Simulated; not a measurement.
**Re: 7 runs along one coordinate**

System: Re (P6₃/mmc, 2 atoms in the cell).
Method: DFT PBE, scalar-relativistic, plane waves, PAW, no spin polarisation.

The 7 runs differ only in the geometry, by a strain of the cell at fixed fractional positions. Against run 4, the strain is εzz = η. The structure derives from a Materials Project entry.

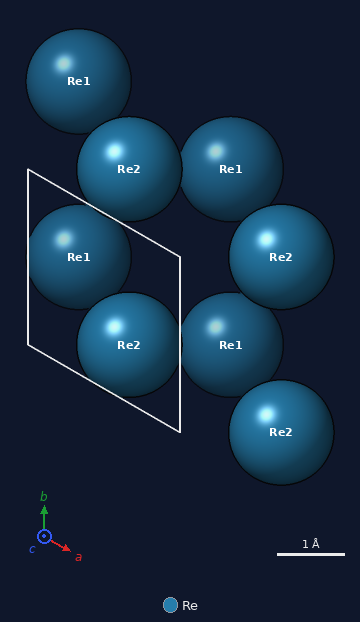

Figure 1. The structure of run 4 (spheres-only view of the cell of the calculation, repeated 2 × 2 × 1, along the c axis; atoms are numbered from 1 in the order of the input).

**Input of run 4**
```yaml
crystal:
  lattice:
    - [2.6361, 0.0, 0.0]
    - [-1.31805, 2.2829295669, 0.0]
    - [0.0, 0.0, 4.4842238099]
  atoms:
    - { symbol: Re, position: [0.3333333333, 0.6666666667, 0.25] }
    - { symbol: Re, position: [0.6666666667, 0.3333333333, 0.75] }
basis:
  ecutwfc: 420
kpoints:
  mp_grid: { grid: [18, 18, 10] }
hamiltonian:
  xc: pbe
  pseudopotentials: { kind: paw }
scf:
  occupations: { method: gaussian, width: 0.15 }
output:
  forces: true
  stress: true
  eigenvalues: true
```

Command:
```bash
dft run input.yaml --threads 1 --pin off --max-ram 2048MiB --backend cpu --events-out ev --progress --plain --runs-dir out
```

Run 2 differs from it as follows:
```diff
-    - [0.0, 0.0, 4.4842238099]
+    - [0.0, 0.0, 4.1255]
```

**Results, with one run withheld**

```csv
run,strain parameter η (%),"free energy per atom, from the lowest run given (meV)",pressure (GPa)
1,−12.0004,993.53,141.04
2,−7.9997,?,?
3,−3.9990,181.98,71.57
4,0.0000,30.76,48.17
5,4.0002,0.00,30.30
6,8.0009,56.58,17.02
7,11.9993,169.91,7.34
```

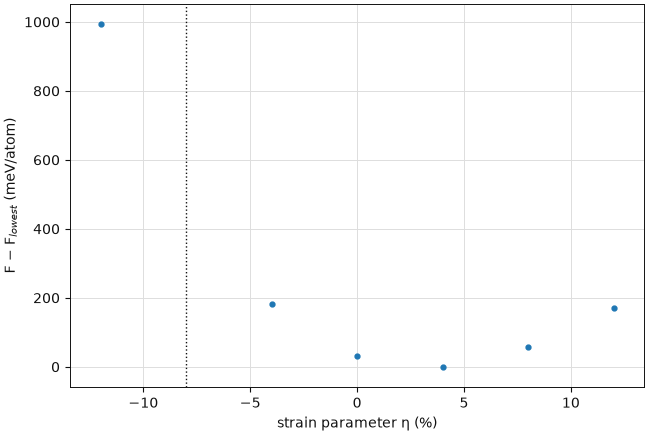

Figure 2. Free energy per atom of the runs given; the dotted line marks run 2.

What should run 2 give?

A cubic polynomial in the coordinate, fitted to the 6 runs given, misses them by at most 0.97 meV per atom. With x = η − 1.3335, it reads F = 7.8639 − 11.741 x + 3.4734 x² − 0.089196 x³ (meV per atom). At run 2 it gives 492.52 meV per atom, and the run itself gives 490.35. The fit has its minimum at η = 3.1509 %. So low a polynomial doesn't follow these energies more closely.

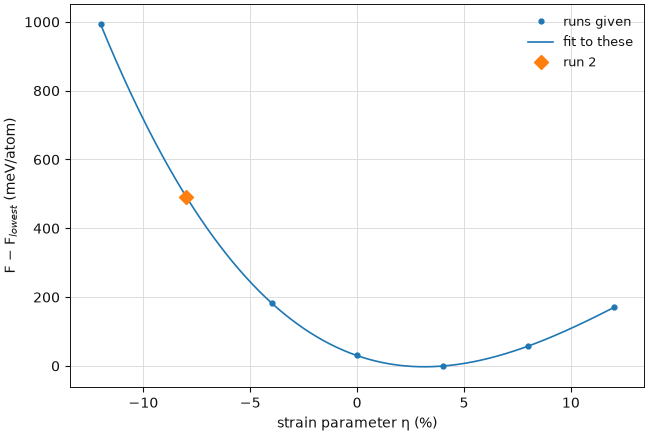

Figure 3. The fit and the withheld run.

**Output, shortened to warnings, some set-up lines, iterations and results (run 2)**
```
Basis set: ecut = 420 eV, 487 PW (Γ), exchange–correlation on 36×36×60 points (8 copies of the dense FFT grid, shifted against one another)
Symmetry: 24 space group operations
k-points: 222 of 3240
Initial density: superposition of atomic densities (neutral atoms: chi_scale 0, normalization atom), corrected by the library's trained network
[...]
SCF iter   1: F=—  HF=-21734.752892 eV  |F-HF|=—  |Δ(HF+E_count)|=         —  Δρ=9.08e-3  dr2=5.90e-3  ethr=1.77e-3  ⟨swp⟩=5.1  Hψ=19616  notcnv=0
SCF iter   2: F=—  HF=-21734.754833 eV  |F-HF|=—  |Δ(HF+E_count)|=   1.94e-3  Δρ=5.38e-3  dr2=2.26e-3  ethr=1.97e-5  ⟨swp⟩=1.2  Hψ=6092  notcnv=0
SCF iter   3: F=—  HF=-21734.755757 eV  |F-HF|=—  |Δ(HF+E_count)|=   9.24e-4  Δρ=3.92e-4  dr2=2.16e-5  ethr=7.52e-6  ⟨swp⟩=2.0  Hψ=5781  notcnv=0
SCF iter   4: F=—  HF=-21734.755742 eV  |F-HF|=—  |Δ(HF+E_count)|=   1.52e-5  Δρ=1.20e-4  dr2=8.78e-7  ethr=7.22e-8  ⟨swp⟩=2.0  Hψ=7108  notcnv=0
SCF iter   5: F=-21734.755744 eV  HF=-21734.755744 eV  |F-HF|=9.57e-10  |Δ(HF+E_count)|=   1.37e-6  Δρ=8.39e-6  dr2=6.21e-9  ethr=2.93e-9  ⟨swp⟩=2.0  Hψ=6071  notcnv=0
SCF iter   6: F=-21734.755744 eV  HF=-21734.755744 eV  |F-HF|=1.09e-11  |Δ(HF+E_count)|=   2.68e-9  Δρ=1.28e-6  dr2=1.37e-10  ethr=2.07e-11  ⟨swp⟩=2.0  Hψ=14020  notcnv=0
SCF 1 converged in 6 iterations: F = -21734.755744 eV  dr2 = 1.37e-10
SCF converged after 6 iterations
Free energy (F): -21734.755744 eV
Harris-Foulkes:  -21734.755744 eV  (|F-HF|=1.09e-11)
Internal energy: -21734.738267 eV  (E = F + TS)
E sigma→0 (E₀):  -21734.747005 eV
Entropy (-TS):   -0.017476 eV (-8.738 meV/atom)
Fermi energy:    29.085482 eV
--- Per-component energies (eV) ---
  E_band       = 2.682280
  E_kinetic    = 1109.341887
  E_local      = -1234.227831  (includes V_loc(G=0)·N_el)
  E_nonlocal   = 97.003439
  E_hartree    = 469.845351
  E_xc         = -816.618895
  E_vxc        = -619.434904  (∫ρ·V_xc dr)
  E_paw        = -17319.815974  (= ΣΔE_a)
  E_vpaw       = -289.690659  (= ΣTr[D̂ρ^β])
  E_aug_tail   = -0.000143  (compensation charges beyond the density's cutoff)
  E_ewald      = -4040.266100
  E_smearing   = -0.017476  (= −TS)
  E_closure    = -0.000000  (closes the sum)
  Σ components = -21734.755744   (vs F -21734.755744, Δ=0.00e0)
--- Forces (eV/Å), atoms counted from 1 ---
  atom   1  Re    -0.00000000    -0.00000000     0.00000000
  atom   2  Re     0.00000000     0.00000000    -0.00000000
  max |Σ_I F_I| component: 1.85e-17 eV/Å
--- Stress (GPa, compression-positive) ---
       93.844166       0.000000      -0.000000
        0.000000      93.844166       0.000000
       -0.000000       0.000000     118.273794
  P = ⅓ Tr σ = 101.9874 GPa (1019.874 kbar)
```

Notes: Spin–orbit coupling is left out, which matters for Re.

Run times: 7 timed runs behind this (PBE single point; inputs of 2 atoms) needed 7.2 to 9.3 s of wall time each (median 8.6 s), on one thread of Arm Neoverse N1. The hosts were shared, so the times are rough. The program was a development build.
